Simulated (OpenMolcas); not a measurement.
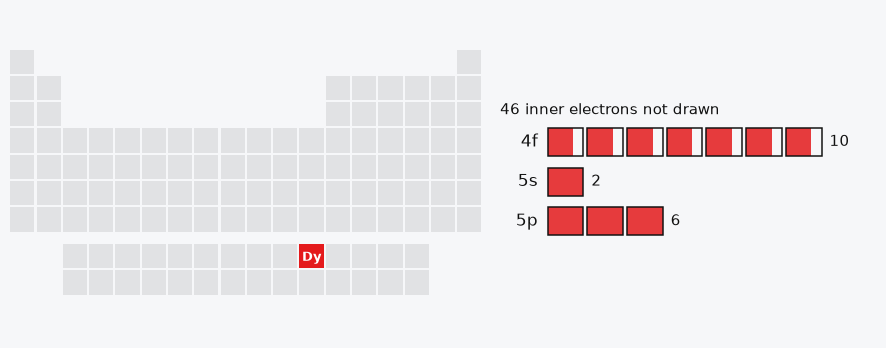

*Left, the place of dysprosium in the periodic table; right, the outer shells of the leading configuration of the lowest level: a box for each of the 2l + 1 orbitals, shaded by the share of the shell that is filled, with the electron count at the right.*

## Dy²⁺: multiconfigurational calculation (part 1 of 2)

Dy²⁺, among 2 point charges of −1 e at 2.23 Å, linear (D∞h), whose field is part of the energies. Computed at this level: state-averaged CASSCF, active space 10 electrons in the shell 4f, basis ANO-RCC-VDZP, DKH2 scalar Hamiltonian, spin-orbit coupling by RASSI with atomic mean-field integrals (OpenMolcas).

### The input
```
&GATEWAY
Coord
1

Dy 0.0 0.0 0.0
Basis=ANO-RCC-VDZP
Group=XYZ
NoMove
AngMom=0.0 0.0 0.0
AMFI
XField
1 Angstrom 0
0.000000 0.000000 2.230000 -1.000000
&SEWARD
&RASSCF
FileOrb=start.orb
Symmetry=1
Spin=5
nActEl=10 0 0
Inactive=15 12
Ras2=0 7
CIRoot=35 35 1
SDav=35
CIMx=300
Iter=120 100
PrWF=0.3
OrbListing=Nothing
MaxOrb=0
>>> COPY $Project.JobIph JOB001
&RASSCF
FileOrb=start.orb
Symmetry=1
Spin=3
nActEl=10 0 0
Inactive=15 12
Ras2=0 7
CIRoot=162 162 1
SDav=210
CIMx=300
Iter=120 100
PrWF=0.3
OrbListing=Nothing
MaxOrb=0
CIOnly
>>> COPY $Project.JobIph JOB002
&RASSCF
FileOrb=start.orb
Symmetry=1
Spin=1
nActEl=10 0 0
Inactive=15 12
Ras2=0 7
CIRoot=162 162 1
SDav=196
CIMx=300
Iter=120 100
PrWF=0.3
OrbListing=Nothing
MaxOrb=0
CIOnly
>>> COPY $Project.JobIph JOB003
&RASSI
NrOfJobIphs=3 32 106 31
1 2 3 4 5 6 7 8 9 10 11 12 13 14 15 16 17 18 19 20 21 22 23 24 25 26 27
28 29 30 31 32
1 2 3 4 5 6 7 8 9 10 11 12 13 14 15 16 17 18 19 20 21 22 23 24 25 26 27
28 29 30 31 32 33 34 35 36 37 38 39 40 41 42 43 44 45 46 47 48 49 50 51
52 53 54 55 56 57 58 59 60 61 62 63 64 65 66 67 68 69 70 71 72 73 74 75
76 77 78 79 80 81 82 83 84 85 86 87 88 89 90 91 92 93 94 95 96 97 98 99
100 101 102 103 104 105 106
1 2 3 4 5 6 7 8 9 10 11 12 13 14 15 16 17 18 19 20 21 22 23 24 25 26 27
28 29 30 31
IphNames
JOB001
JOB002
JOB003
EJob
SpinOrbit
DIPRint=1.0
SOCoupling=1000.0
Subsets=2
Property=9
'ANGMOM' 1 'ANGMOM' 2 'ANGMOM' 3 'MLTPL  1' 1 'MLTPL  1' 2 'MLTPL  1' 3
'AMFI' 1 'AMFI' 2 'AMFI' 3
SOProperty=3
'ANGMOM' 1 'ANGMOM' 2 'ANGMOM' 3
```

The file start.orb holds starting orbitals from an earlier step. A driver script formed the levels outside the program, from RASSI's spin-orbit matrix and the active-space energies, averaged over the components of each term or state.

Run as:
```bash
OMP_NUM_THREADS=1 MOLCAS_MEM=2252 MOLCAS_PROJECT=a pymolcas a.inp > a.log  # once for each step of the input, in one work folder
```

### Log (extracts)
```
--- SEWARD ---
Basis set label: DY.ANO-RCC...7S6P4D2F1G.

      Electronic valence basis set:
      ------------------
      Associated Effective Charge  66.000000 au
      Associated Actual Charge     66.000000 au
      Nuclear Model: Point charge

      Shell  nPrim  nBasis  Cartesian Spherical Contaminant
         s      25       7        X
         p      22       6        X
         d      15       4                 X
         f      11       2                 X
         g       4       1                 X
                  Relativistic Douglas-Kroll-Hess integrals:
                    - DKH order of Hamiltonian: 2
                    - DKH order of Properties : 0
                  Atomic mean-field integrals
--- RASSCF ---
Wave function specifications:
      -----------------------------

      Number of closed shell electrons          54
      Number of electrons in active shells      10
      Max number of holes in RAS1 space          0
      Max nr of electrons in RAS3 space          0
      Number of inactive orbitals               27
      Number of active orbitals                  7
      Number of secondary orbitals              34
      Spin quantum number                      2.0
      State symmetry                             1
Orbital specifications:
      -----------------------

      Symmetry species                           1   2
                                                ag  au
      Frozen orbitals                            0   0
      Inactive orbitals                         15  12
      Active orbitals                            0   7
      RAS1 orbitals                              0   0
      RAS2 orbitals                              0   7
      RAS3 orbitals                              0   0
      Secondary orbitals                        21  13
      Deleted orbitals                           0   0
      Number of basis functions                 36  32
      Number of CSFs                            35
      Number of root(s) required                35
      Iter CI   SX   CI       RASSCF       Energy    max ROT     max BLB   max BLB  Level Ln srch  Step   QN
          iter iter root      energy       change     param      element    value   shift minimum  type update
 Nr of preliminary CI iterations:   1
      Total energies have been shifted. Add               -12000.00 au
        1   1   11    0  -146.63173353    0.00E+00  -3.30E-02   13  26 2 -1.22E-01*  0.06   0.00    SX    NO
        2   1   11    0  -146.63121398    5.20E-04* -3.50E-02   16  29 2  1.34E-01*  0.00   0.00    SX    NO
        3   1   11    0  -146.62048772    1.07E-02* -4.33E-02   19  32 2 -1.64E-01*  0.11   0.00    SX    NO
        4   1   10    0  -146.60658765    1.39E-02* -5.19E-02   13  26 2  2.01E-01*  0.00   0.00    SX    NO
        5   1   11    0  -146.58713616    1.95E-02* -3.39E-02   13  26 2 -2.35E-01*  0.18   0.45    SX   YES
        6   1   11    0  -146.64843811   -6.13E-02*  6.09E-03   19  32 2  4.69E-02*  0.00   0.84    QN   YES
        7   1   10    0  -146.65087841   -2.44E-03* -6.40E-04   19  32 2 -4.44E-03*  0.00   0.92    QN   YES
        8   1    8    0  -146.65090284   -2.44E-05*  1.20E-04   12  20 1  1.40E-04*  0.00   1.00    QN   YES
        9   1    7    0  -146.65090289   -5.07E-08* -2.87E-05   15  24 2  1.41E-05   0.00   0.93    QN   YES
       10   1    5    0  -146.65090289   -1.74E-09  -1.93E-06   11  24 1  2.98E-06   0.00   0.98    QN   YES
      Convergence after 10 iterations
       11   1    5    0  -146.65090289    3.64E-12  -1.93E-06   16  25 2 -4.84E-07   0.00   0.98    QN   YES
      Natural orbitals and occupation numbers for root  1
      sym 2:   1.500000   1.500000   1.500000   1.000000   1.500000   1.500000   1.500000
      Natural orbitals and occupation numbers for root  2
      sym 2:   1.500000   1.500000   1.500000   1.000000   1.500000   1.500000   1.500000
      Natural orbitals and occupation numbers for root  3
      sym 2:   1.500000   1.500000   1.000000   2.000000   1.000000   1.500000   1.500000
::    RASSCF root number  1 Total energy: -12146.72872564
::    RASSCF root number  2 Total energy: -12146.72872564
::    RASSCF root number  3 Total energy: -12146.72655558
::    RASSCF root number  4 Total energy: -12146.72655558
::    RASSCF root number  5 Total energy: -12146.72575723
::    RASSCF root number  6 Total energy: -12146.72575723
::    RASSCF root number  7 Total energy: -12146.72527187
::    RASSCF root number  8 Total energy: -12146.72527187
::    RASSCF root number  9 Total energy: -12146.72481922
::    RASSCF root number 10 Total energy: -12146.72481922
::    RASSCF root number 11 Total energy: -12146.72444866
::    RASSCF root number 12 Total energy: -12146.72444866
::    RASSCF root number 13 Total energy: -12146.72430189
::    RASSCF root number 14 Total energy: -12146.65428780
::    RASSCF root number 15 Total energy: -12146.65337474
::    RASSCF root number 16 Total energy: -12146.65337474
::    RASSCF root number 17 Total energy: -12146.65156573
::    RASSCF root number 18 Total energy: -12146.65156573
::    RASSCF root number 19 Total energy: -12146.65133967
::    RASSCF root number 20 Total energy: -12146.64846158
::    RASSCF root number 21 Total energy: -12146.64846158
::    RASSCF root number 22 Total energy: -12146.60816400
::    RASSCF root number 23 Total energy: -12146.60816400
::    RASSCF root number 24 Total energy: -12146.60809490
::    RASSCF root number 25 Total energy: -12146.60809490
::    RASSCF root number 26 Total energy: -12146.60801161
::    RASSCF root number 27 Total energy: -12146.60729826
::    RASSCF root number 28 Total energy: -12146.60729826
::    RASSCF root number 29 Total energy: -12146.60726730
::    RASSCF root number 30 Total energy: -12146.60726730
--- RASSCF ---
Wave function specifications:
      -----------------------------

      Number of closed shell electrons          54
      Number of electrons in active shells      10
      Max number of holes in RAS1 space          0
      Max nr of electrons in RAS3 space          0
      Number of inactive orbitals               27
      Number of active orbitals                  7
      Number of secondary orbitals              34
      Spin quantum number                      1.0
      State symmetry                             1
Orbital specifications:
      -----------------------

      Symmetry species                           1   2
                                                ag  au
      Frozen orbitals                            0   0
      Inactive orbitals                         15  12
      Active orbitals                            0   7
      RAS1 orbitals                              0   0
      RAS2 orbitals                              0   7
      RAS3 orbitals                              0   0
      Secondary orbitals                        21  13
      Deleted orbitals                           0   0
      Number of basis functions                 36  32
      Number of CSFs                           210
      Number of root(s) required               162
      Iter CI   SX   CI       RASSCF       Energy    max ROT     max BLB   max BLB  Level Ln srch  Step   QN
          iter iter root      energy       change     param      element    value   shift minimum  type update
 Nr of preliminary CI iterations:   1
        1   1    0    0-12146.54989858    0.00E+00   0.00E+00   13  26 2 -1.12E-02*  0.00   0.00    SX    NO
      Natural orbitals and occupation numbers for root  1
      sym 2:   1.468168   1.423594   1.405879   1.404718   1.405879   1.423594   1.468168
      Natural orbitals and occupation numbers for root  2
      sym 2:   1.467723   1.425971   1.406550   1.397147   1.399208   1.435801   1.467600
      Natural orbitals and occupation numbers for root  3
      sym 2:   1.467600   1.425971   1.399208   1.435801   1.406550   1.397147   1.467723
::    RASSCF root number  1 Total energy: -12146.63749876
::    RASSCF root number  2 Total energy: -12146.63748337
::    RASSCF root number  3 Total energy: -12146.63748337
::    RASSCF root number  4 Total energy: -12146.63743861
::    RASSCF root number  5 Total energy: -12146.63743861
::    RASSCF root number  6 Total energy: -12146.63736356
::    RASSCF root number  7 Total energy: -12146.63736356
::    RASSCF root number  8 Total energy: -12146.63725057
::    RASSCF root number  9 Total energy: -12146.63725057
::    RASSCF root number 10 Total energy: -12146.63709155
::    RASSCF root number 11 Total energy: -12146.63709155
::    RASSCF root number 12 Total energy: -12146.63685722
::    RASSCF root number 13 Total energy: -12146.63685722
::    RASSCF root number 14 Total energy: -12146.63662021
::    RASSCF root number 15 Total energy: -12146.63662021
::    RASSCF root number 16 Total energy: -12146.61552403
::    RASSCF root number 17 Total energy: -12146.61552403
::    RASSCF root number 18 Total energy: -12146.61406886
::    RASSCF root number 19 Total energy: -12146.61406886
::    RASSCF root number 20 Total energy: -12146.61271377
::    RASSCF root number 21 Total energy: -12146.61271377
::    RASSCF root number 22 Total energy: -12146.61163247
::    RASSCF root number 23 Total energy: -12146.61163247
::    RASSCF root number 24 Total energy: -12146.61103627
::    RASSCF root number 25 Total energy: -12146.61103627
::    RASSCF root number 26 Total energy: -12146.61086188
::    RASSCF root number 27 Total energy: -12146.60366520
::    RASSCF root number 28 Total energy: -12146.60362424
::    RASSCF root number 29 Total energy: -12146.60362424
::    RASSCF root number 30 Total energy: -12146.60358595
--- RASSCF ---
Wave function specifications:
      -----------------------------

      Number of closed shell electrons          54
      Number of electrons in active shells      10
      Max number of holes in RAS1 space          0
      Max nr of electrons in RAS3 space          0
      Number of inactive orbitals               27
      Number of active orbitals                  7
      Number of secondary orbitals              34
      Spin quantum number                      0.0
      State symmetry                             1
Orbital specifications:
      -----------------------

      Symmetry species                           1   2
                                                ag  au
      Frozen orbitals                            0   0
      Inactive orbitals                         15  12
      Active orbitals                            0   7
      RAS1 orbitals                              0   0
      RAS2 orbitals                              0   7
      RAS3 orbitals                              0   0
      Secondary orbitals                        21  13
      Deleted orbitals                           0   0
      Number of basis functions                 36  32
      Number of CSFs                           196
      Number of root(s) required               162
      Iter CI   SX   CI       RASSCF       Energy    max ROT     max BLB   max BLB  Level Ln srch  Step   QN
          iter iter root      energy       change     param      element    value   shift minimum  type update
 Nr of preliminary CI iterations:   1
        1   1    0    0-12146.47484349    0.00E+00   0.00E+00   13  26 2 -1.80E-02*  0.00   0.00    SX    NO
      Natural orbitals and occupation numbers for root  1
      sym 2:   1.590599   1.317908   1.589822   1.003344   1.589822   1.317908   1.590599
      Natural orbitals and occupation numbers for root  2
      sym 2:   1.609862   1.348692   1.271439   1.373460   1.789690   1.071304   1.535553
      Natural orbitals and occupation numbers for root  3
      sym 2:   1.789690   1.535553   1.348692   1.071304   1.271439   1.373460   1.609862
::    RASSCF root number  1 Total energy: -12146.58540904
::    RASSCF root number  2 Total energy: -12146.58528412
::    RASSCF root number  3 Total energy: -12146.58528412
::    RASSCF root number  4 Total energy: -12146.58492509
::    RASSCF root number  5 Total energy: -12146.58492509
::    RASSCF root number  6 Total energy: -12146.58437273
::    RASSCF root number  7 Total energy: -12146.58437273
::    RASSCF root number  8 Total energy: -12146.58367456
::    RASSCF root number  9 Total energy: -12146.58367456
::    RASSCF root number 10 Total energy: -12146.58285269
::    RASSCF root number 11 Total energy: -12146.58285269
::    RASSCF root number 12 Total energy: -12146.58186001
::    RASSCF root number 13 Total energy: -12146.58186001
::    RASSCF root number 14 Total energy: -12146.58052215
::    RASSCF root number 15 Total energy: -12146.58052215
::    RASSCF root number 16 Total energy: -12146.57851624
::    RASSCF root number 17 Total energy: -12146.57851624
::    RASSCF root number 18 Total energy: -12146.56713468
::    RASSCF root number 19 Total energy: -12146.56713468
::    RASSCF root number 20 Total energy: -12146.56668755
::    RASSCF root number 21 Total energy: -12146.56668755
::    RASSCF root number 22 Total energy: -12146.56596858
::    RASSCF root number 23 Total energy: -12146.55857377
::    RASSCF root number 24 Total energy: -12146.55857377
::    RASSCF root number 25 Total energy: -12146.55466658
::    RASSCF root number 26 Total energy: -12146.55466658
::    RASSCF root number 27 Total energy: -12146.55293810
::    RASSCF root number 28 Total energy: -12146.55293810
::    RASSCF root number 29 Total energy: -12146.55250960
::    RASSCF root number 30 Total energy: -12146.55250960
```

(Continued in part 2.) Outcome of the run: converged.

The OpenMolcas run behind this needed 59 s on one thread (processor not recorded).
